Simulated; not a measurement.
# C4H7N: geometry at several levels

Wanted for C4H7N: geometry at several levels.

Program: an electronic-structure code. Level of theory: the levels named in each step. These are calculated values, not measurements.

**What was measured.**

NIST CCCBDB Release 22 (SRD 101), experimental dipoles reports, for the gas of C4H7N: dipole moment 4.07 D.

How close the calculation comes is told below.

**1. The structure to begin with**

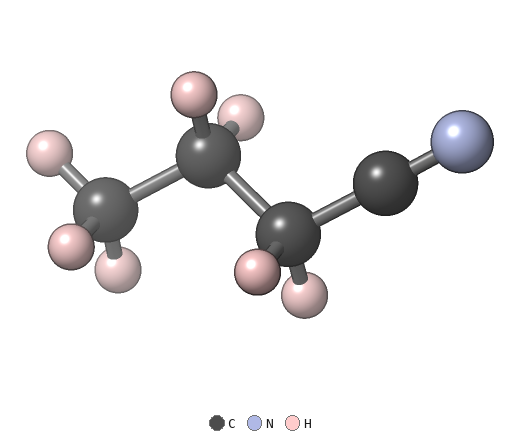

Start, viewed from a chosen angle; carbon dark grey, nitrogen light blue, hydrogen pink.

Structure file:

```xyz
12

C    -2.2506   -0.7953   -0.3720
C    -1.1050    0.1495   -0.0322
C     0.2490   -0.5637   -0.1448
C     1.3351    0.3243    0.1795
N     2.1870    1.0405    0.4407
H    -2.1564   -1.1667   -1.3839
H    -3.2037   -0.2801   -0.2826
H    -2.2594   -1.6507    0.3109
H    -1.2246    0.5221    0.9940
H    -1.1217    1.0059   -0.7003
H     0.2897   -1.4176    0.5370
H     0.3932   -0.9312   -1.1662
```

**2. A rough first relaxation, PBE-D4/def2-SVP**

The input, input.yaml:

```yaml
crystal:
  periodic: [false, false, false]
  atoms:
    - { symbol: C, position_ang: [-2.2506, -0.7953, -0.37201] }
    - { symbol: C, position_ang: [-1.10502, 0.14946, -0.03218] }
    - { symbol: C, position_ang: [0.24895, -0.56374, -0.14479] }
    - { symbol: C, position_ang: [1.33509, 0.32431, 0.17948] }
    - { symbol: "N", position_ang: [2.18701, 1.04047, 0.4407] }
    - { symbol: H, position_ang: [-2.15642, -1.16673, -1.38385] }
    - { symbol: H, position_ang: [-3.20373, -0.28006, -0.28258] }
    - { symbol: H, position_ang: [-2.25943, -1.65068, 0.31094] }
    - { symbol: H, position_ang: [-1.22464, 0.52206, 0.99403] }
    - { symbol: H, position_ang: [-1.12165, 1.00589, -0.70033] }
    - { symbol: H, position_ang: [0.28969, -1.41756, 0.53696] }
    - { symbol: H, position_ang: [0.3932, -0.93124, -1.16615] }
basis:
  gaussian: { orbitals: def2-SVP }
hamiltonian:
  xc: pbe
  dispersion: d4
relax:
  f_tol: 0.03
  max_steps: 200
```

On the command line:

```console
$ dft run input.yaml --threads 4 --pin off --max-ram 10240MiB --backend cpu --events-out ev --progress --plain --runs-dir out
```

The log of the run, cut to the lines that bear on the results:

```text
Warning: RAYON_NUM_THREADS=4 ignored (pool sized by the plan → 4); use --threads N
[...]
Functional definition: PBE
[...]
1210 factors; their error is unknown
[...]
mean field -5739.87148529 eV, -210.9363864598 hartree, gradient 6.9e-5 eV, S^2 0.000000; 0 other end points of the search recorded, 0 dependent functions left out
[...]
reference -5739.87151686 eV, -210.9363876199 hartree; 19, 19 occupied and 86, 86 virtual orbitals, 1210 factors
relax step   1: F+E_penalty+E_count = -5740.07010888 eV  Δ(F+E_penalty+E_count) = +0.000e0 eV  max|allowed force component| = 2.621e0 eV/Å  Δτ_max = 0.0000 Å  (28 SCF iters, accepted)
[...]
relax step   3: F+E_penalty+E_count = -5740.18891130 eV  Δ(F+E_penalty+E_count) = -6.314e-3 eV  max|allowed force component| = 1.061e-1 eV/Å  Δτ_max = 0.0151 Å  (33 SCF iters, accepted)
[...]
relax step   4: F+E_penalty+E_count = -5740.18908767 eV  Δ(F+E_penalty+E_count) = -1.764e-4 eV  max|allowed force component| = 2.621e-2 eV/Å  Δτ_max = 0.0028 Å  (23 SCF iters, accepted)
1210 factors; their error is unknown
mean field -5739.99322579 eV, -210.9408603405 hartree, gradient 1.5e-5 eV, S^2 0.000000; 1 other end points of the search recorded, 0 dependent functions left out
[...]
reference -5739.99325756 eV, -210.9408615081 hartree; 19, 19 occupied and 86, 86 virtual orbitals, 1210 factors
Total energy: -5740.18911944 eV, -210.9480592995 hartree
Atom 0 at    -2.267897    -0.801448    -0.370738 Å, force     0.013415     0.006796     0.002143 eV/Å
Atom 1 at    -1.118576     0.145642    -0.027732 Å, force     0.001477    -0.003625    -0.003386 eV/Å
Atom 2 at     0.256518    -0.545350    -0.138794 Å, force    -0.026209    -0.003374    -0.003219 eV/Å
Atom 3 at     1.379569     0.333986     0.183526 Å, force     0.006765    -0.007133     0.001055 eV/Å
Atom 4 at     2.264050     1.055415     0.446610 Å, force    -0.003182     0.005070    -0.000269 eV/Å
Atom 5 at    -2.180215    -1.187540    -1.407723 Å, force    -0.002532    -0.000008     0.003499 eV/Å
Atom 6 at    -3.246785    -0.289226    -0.286149 Å, force     0.005166    -0.002900    -0.001119 eV/Å
Atom 7 at    -2.288671    -1.677882     0.309997 Å, force    -0.001513     0.000008    -0.002446 eV/Å
Atom 8 at    -1.238775     0.541892     1.002440 Å, force     0.000407     0.001877    -0.001332 eV/Å
Atom 9 at    -1.131647     1.028810    -0.700611 Å, force     0.000104    -0.001464     0.003744 eV/Å
Atom 10 at     0.298791    -1.427539     0.537305 Å, force     0.003178     0.003168    -0.001717 eV/Å
Atom 11 at     0.406089    -0.939882    -1.167912 Å, force     0.002923     0.001586     0.003046 eV/Å
Dipole moment:    -0.666393    -0.446040    -0.169812 e Å
```

It took 10 s on 4 threads of Intel Xeon at 2.50GHz (Skylake/Cascade Lake), shared host; peak memory 0.16 GiB.

The steps of the relaxation:

| step | E - E(step 1) (eV) | largest force component (eV/Å) |
| --- | --- | --- |
| 1 | 0.0000 | 2.6215 |
| 2 | -0.1125 | 0.3534 |
| 3 | -0.1188 | 0.1061 |
| 4 | -0.1190 | 0.0262 |

Step 1 is the start.

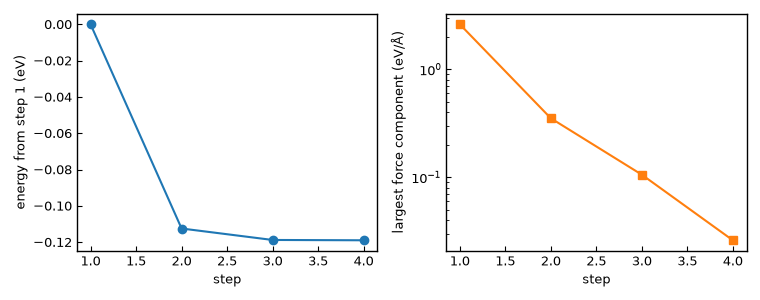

Energy and largest force along the relaxation.

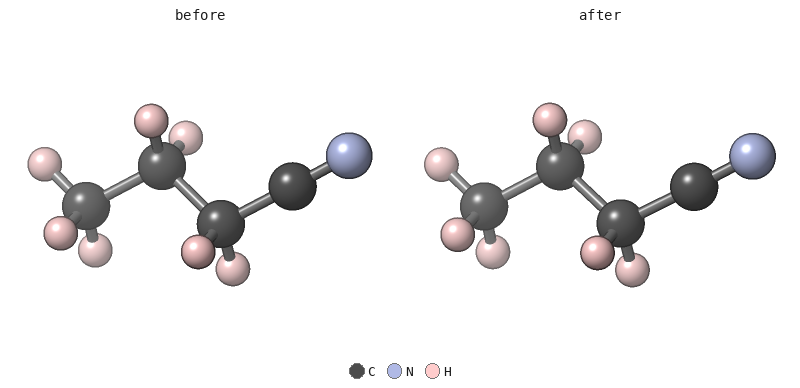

Before and after, at one scale.

Before: Bond lengths: C1–C2 1.523 Å, C2–C3 1.534 Å, C3–C4 1.440 Å, C4–N5 1.143 Å, C1–H6 1.082 Å, C1–H7 1.087 Å, C1–H8 1.095 Å, C2–H9 1.098 Å, C2–H10 1.086 Å, C3–H11 1.093 Å, C3–H12 1.095 Å. Angles (14 of 19 angles, heavy atoms first): C1–C2–C3 111.0°, C2–C3–C4 111.2°, C3–C4–N5 179.2°, C1–C2–H9 109.7°, C1–C2–H10 109.9°, C3–C2–H9 108.8°, C3–C2–H10 109.6°, C2–C1–H6 110.9°, C2–C1–H7 110.3°, C2–C1–H8 110.6°, C2–C3–H11 110.5°, C2–C3–H12 109.9°, C4–C3–H11 108.2°, C4–C3–H12 108.5°.

After: Bond lengths: C1–C2 1.528 Å, C2–C3 1.543 Å, C3–C4 1.462 Å, C4–N5 1.171 Å, C1–H6 1.110 Å, C1–H7 1.108 Å, C1–H8 1.110 Å, C2–H9 1.110 Å, C2–H10 1.110 Å, C3–H11 1.112 Å, C3–H12 1.112 Å. Angles (14 of 19 angles, heavy atoms first): C1–C2–C3 112.1°, C2–C3–C4 113.5°, C3–C4–N5 178.9°, C1–C2–H9 110.4°, C1–C2–H10 110.4°, C3–C2–H9 108.9°, C3–C2–H10 108.8°, C2–C1–H6 111.5°, C2–C1–H7 111.1°, C2–C1–H8 111.5°, C2–C3–H11 110.2°, C2–C3–H12 110.2°, C4–C3–H11 108.3°, C4–C3–H12 108.3°.

**3. Relaxation, r2SCAN-D4/def2-TZVPP**

The input, input.yaml:

```yaml
crystal:
  periodic: [false, false, false]
  atoms:
    - { symbol: C, position_ang: [-2.26789692, -0.80144792, -0.37073759] }
    - { symbol: C, position_ang: [-1.11857628, 0.14564234, -0.02773214] }
    - { symbol: C, position_ang: [0.25651811, -0.54535011, -0.13879358] }
    - { symbol: C, position_ang: [1.37956897, 0.33398601, 0.18352586] }
    - { symbol: "N", position_ang: [2.26405033, 1.05541536, 0.44661021] }
    - { symbol: H, position_ang: [-2.1802149, -1.18753966, -1.40772282] }
    - { symbol: H, position_ang: [-3.24678503, -0.28922567, -0.28614936] }
    - { symbol: H, position_ang: [-2.28867149, -1.67788169, 0.30999713] }
    - { symbol: H, position_ang: [-1.23877529, 0.54189213, 1.00244034] }
    - { symbol: H, position_ang: [-1.13164668, 1.02881032, -0.70061105] }
    - { symbol: H, position_ang: [0.29879057, -1.42753889, 0.5373046] }
    - { symbol: H, position_ang: [0.4060886, -0.93988221, -1.1679116] }
basis:
  gaussian: { orbitals: def2-TZVPP }
hamiltonian:
  xc: r2scan
  dispersion: d4
relax:
  f_tol: 0.002
  max_steps: 150
```

On the command line:

```console
$ dft run input.yaml --threads 4 --pin off --max-ram 10240MiB --backend cpu --events-out ev --progress --plain --runs-dir out
```

The log of the run, cut to the lines that bear on the results:

```text
Warning: RAYON_NUM_THREADS=4 ignored (pool sized by the plan → 4); use --threads N
[...]
Functional definition: r2SCAN
[...]
1288 factors; their error is unknown
[...]
mean field -5750.50235597 eV, -211.3270637515 hartree, gradient 5.2e-5 eV, S^2 0.000000; 0 other end points of the search recorded, 0 dependent functions left out
[...]
reference -5750.50236772 eV, -211.3270641831 hartree; 19, 19 occupied and 234, 234 virtual orbitals, 1288 factors
relax step   1: F+E_penalty+E_count = -5750.55340959 eV  Δ(F+E_penalty+E_count) = +0.000e0 eV  max|allowed force component| = 1.441e0 eV/Å  Δτ_max = 0.0000 Å  (30 SCF iters, accepted)
[...]
relax step   5: F+E_penalty+E_count = -5750.60931968 eV  Δ(F+E_penalty+E_count) = -1.185e-5 eV  max|allowed force component| = 1.056e-2 eV/Å  Δτ_max = 0.0007 Å  (35 SCF iters, accepted)
[...]
Atom 2 at     0.247182    -0.553979    -0.141568 Å, force    -0.000621     0.000065    -0.000035 eV/Å
Atom 3 at     1.358104     0.325991     0.180092 Å, force     0.000198    -0.000255    -0.000046 eV/Å
Atom 4 at     2.220535     1.047712     0.440852 Å, force    -0.000288     0.000066    -0.000023 eV/Å
Atom 5 at    -2.162408    -1.174522    -1.390507 Å, force    -0.000038     0.000044    -0.000203 eV/Å
Atom 6 at    -3.218570    -0.294090    -0.285724 Å, force    -0.000031     0.000469     0.000146 eV/Å
Atom 7 at    -2.269206    -1.658829     0.303671 Å, force    -0.000084    -0.000095     0.000189 eV/Å
Atom 8 at    -1.227855     0.534020     0.989584 Å, force    -0.000034    -0.000656    -0.000094 eV/Å
Atom 9 at    -1.121850     1.014884    -0.692396 Å, force     0.000009    -0.000593    -0.000283 eV/Å
Atom 10 at     0.284435    -1.418544     0.528862 Å, force     0.000270     0.000012     0.000434 eV/Å
Atom 11 at     0.390732    -0.936455    -1.157167 Å, force     0.000347     0.000229    -0.000322 eV/Å
Dipole moment:    -0.728412    -0.488426    -0.185590 e Å
```

It took 49 s on 4 threads of Intel Xeon at 2.50GHz (Skylake/Cascade Lake), shared host; peak memory 0.35 GiB.

The steps of the relaxation:

| step | energy from step 1 (eV) | largest force component (eV/Å) |
| --- | --- | --- |
| 1 | 0.0000 | 1.4412 |
| 2 | -0.0523 | 0.1600 |
| 3 | -0.0558 | 0.0310 |
| 4 | -0.0559 | 0.0131 |
| 5 | -0.0559 | 0.0106 |
| 6 | -0.0559 | 0.0010 |

Step 1 is the start.

Before: Bond lengths: C1–C2 1.528 Å, C2–C3 1.543 Å, C3–C4 1.462 Å, C4–N5 1.171 Å, C1–H6 1.110 Å, C1–H7 1.108 Å, C1–H8 1.110 Å, C2–H9 1.110 Å, C2–H10 1.110 Å, C3–H11 1.112 Å, C3–H12 1.112 Å. Angles (14 of 19 angles, heavy atoms first): C1–C2–C3 112.1°, C2–C3–C4 113.5°, C3–C4–N5 178.9°, C1–C2–H9 110.4°, C1–C2–H10 110.4°, C3–C2–H9 108.9°, C3–C2–H10 108.8°, C2–C1–H6 111.5°, C2–C1–H7 111.1°, C2–C1–H8 111.5°, C2–C3–H11 110.2°, C2–C3–H12 110.2°, C4–C3–H11 108.3°, C4–C3–H12 108.3°.

After: Bond lengths: C1–C2 1.522 Å, C2–C3 1.536 Å, C3–C4 1.453 Å, C4–N5 1.154 Å, C1–H6 1.093 Å, C1–H7 1.091 Å, C1–H8 1.093 Å, C2–H9 1.093 Å, C2–H10 1.093 Å, C3–H11 1.095 Å, C3–H12 1.095 Å. Angles (14 of 19 angles, heavy atoms first): C1–C2–C3 111.3°, C2–C3–C4 112.6°, C3–C4–N5 178.5°, C1–C2–H9 110.5°, C1–C2–H10 110.5°, C3–C2–H9 108.9°, C3–C2–H10 108.9°, C2–C1–H6 111.2°, C2–C1–H7 111.0°, C2–C1–H8 111.2°, C2–C3–H11 110.2°, C2–C3–H12 110.2°, C4–C3–H11 108.5°, C4–C3–H12 108.5°.

**4. Relaxation, B3LYP-D4/def2-TZVPP**

Changes to input.yaml since step 3:

```diff
@@ -18,3 +18,3 @@
 hamiltonian:
-  xc: r2scan
+  xc: { name: B3LYP }
   dispersion: d4
```

On the command line:

```console
$ dft run input.yaml --threads 4 --pin off --max-ram 10240MiB --backend cpu --events-out ev --progress --plain --runs-dir out
```

The log of the run, cut to the lines that bear on the results:

```text
Warning: RAYON_NUM_THREADS=4 ignored (pool sized by the plan → 4); use --threads N
[...]
Functional definition: B3LYP
[...]
1288 factors; their error is unknown
[...]
mean field -5754.31168635 eV, -211.4670540607 hartree, gradient 1.8e-5 eV, S^2 0.000000; 0 other end points of the search recorded, 0 dependent functions left out
[...]
reference -5754.31196082 eV, -211.4670641473 hartree; 19, 19 occupied and 234, 234 virtual orbitals, 1288 factors
relax step   1: F+E_penalty+E_count = -5754.62220110 eV  Δ(F+E_penalty+E_count) = +0.000e0 eV  max|allowed force component| = 1.833e0 eV/Å  Δτ_max = 0.0000 Å  (30 SCF iters, accepted)
[...]
relax step   5: F+E_penalty+E_count = -5754.69059191 eV  Δ(F+E_penalty+E_count) = -7.309e-6 eV  max|allowed force component| = 4.595e-3 eV/Å  Δτ_max = 0.0004 Å  (34 SCF iters, accepted)
[...]
Atom 2 at     0.251215    -0.553272    -0.141110 Å, force    -0.000195    -0.000273    -0.000055 eV/Å
Atom 3 at     1.364807     0.331050     0.181968 Å, force    -0.000004     0.000198     0.000018 eV/Å
Atom 4 at     2.226146     1.047537     0.441146 Å, force    -0.000034    -0.000325    -0.000087 eV/Å
Atom 5 at    -2.171937    -1.175640    -1.390556 Å, force    -0.000054     0.000052    -0.000051 eV/Å
Atom 6 at    -3.220707    -0.291439    -0.285091 Å, force     0.000033     0.000230     0.000075 eV/Å
Atom 7 at    -2.278611    -1.659485     0.302013 Å, force    -0.000125    -0.000045     0.000050 eV/Å
Atom 8 at    -1.230080     0.531066     0.986825 Å, force    -0.000149    -0.000361    -0.000193 eV/Å
Atom 9 at    -1.124274     1.011006    -0.691884 Å, force    -0.000144    -0.000440    -0.000056 eV/Å
Atom 10 at     0.291530    -1.415882     0.528390 Å, force     0.000192     0.000173     0.000359 eV/Å
Atom 11 at     0.397647    -0.934680    -1.154538 Å, force     0.000229     0.000328    -0.000208 eV/Å
Dipole moment:    -0.717022    -0.483193    -0.183371 e Å
```

Run time: 57 s. Hardware: 4 threads of Intel Xeon at 2.50GHz (Skylake/Cascade Lake), shared host; peak memory 0.68 GiB.

Step by step:

| step | E - E(step 1) (eV) | largest force component (eV/Å) |
| --- | --- | --- |
| 1 | 0.0000 | 1.8333 |
| 2 | -0.0645 | 0.1894 |
| 3 | -0.0683 | 0.0341 |
| 4 | -0.0684 | 0.0118 |
| 5 | -0.0684 | 0.0046 |
| 6 | -0.0684 | 0.0005 |

Step 1 is the start.

Before: Bond lengths: C1–C2 1.528 Å, C2–C3 1.543 Å, C3–C4 1.462 Å, C4–N5 1.171 Å, C1–H6 1.110 Å, C1–H7 1.108 Å, C1–H8 1.110 Å, C2–H9 1.110 Å, C2–H10 1.110 Å, C3–H11 1.112 Å, C3–H12 1.112 Å. Angles (14 of 19 angles, heavy atoms first): C1–C2–C3 112.1°, C2–C3–C4 113.5°, C3–C4–N5 178.9°, C1–C2–H9 110.4°, C1–C2–H10 110.4°, C3–C2–H9 108.9°, C3–C2–H10 108.8°, C2–C1–H6 111.5°, C2–C1–H7 111.1°, C2–C1–H8 111.5°, C2–C3–H11 110.2°, C2–C3–H12 110.2°, C4–C3–H11 108.3°, C4–C3–H12 108.3°.

After: Bond lengths: C1–C2 1.525 Å, C2–C3 1.537 Å, C3–C4 1.458 Å, C4–N5 1.150 Å, C1–H6 1.092 Å, C1–H7 1.090 Å, C1–H8 1.092 Å, C2–H9 1.091 Å, C2–H10 1.091 Å, C3–H11 1.093 Å, C3–H12 1.093 Å. Angles (14 of 19 angles, heavy atoms first): C1–C2–C3 111.7°, C2–C3–C4 112.7°, C3–C4–N5 178.7°, C1–C2–H9 110.3°, C1–C2–H10 110.3°, C3–C2–H9 108.9°, C3–C2–H10 108.9°, C2–C1–H6 111.3°, C2–C1–H7 110.9°, C2–C1–H8 111.3°, C2–C3–H11 110.3°, C2–C3–H12 110.3°, C4–C3–H11 108.3°, C4–C3–H12 108.4°.

**5. Geometries side by side**

| level | C1–C2 (Å) | C2–C3 (Å) | C3–C4 (Å) | rotational constants (MHz) | dipole (D) | CPU time |
| --- | --- | --- | --- | --- | --- | --- |
| r2SCAN-D4/def2-TZVPP | 1.5216 | 1.5359 | 1.4533 | 23895, 2280.2, 2164.9 | 4.31 | 2.9 min |
| B3LYP-D4/def2-TZVPP | 1.5246 | 1.5373 | 1.4582 | 23984, 2269.4, 2155.6 | 4.25 | 3.4 min |

Constants are for the commonest isotopes at the equilibrium geometry; times are CPU times of the relaxations.

**6. Summary of results**

```
                    quantity    value
C1–C2 at B3LYP-D4/def2-TZVPP  1.525 Å
C2–C3 at B3LYP-D4/def2-TZVPP  1.537 Å
C3–C4 at B3LYP-D4/def2-TZVPP  1.458 Å
```

What this shows: The C1–C2 distance spreads over 0.003 Å, from r2SCAN-D4/def2-TZVPP (shortest) to B3LYP-D4/def2-TZVPP. Against the measured dipole moment of C4H7N, 4.07 D (NIST CCCBDB Release 22 (SRD 101), experimental dipoles), the calculated 4.25 D is off by +4.3 %. That is B3LYP-D4/def2-TZVPP.
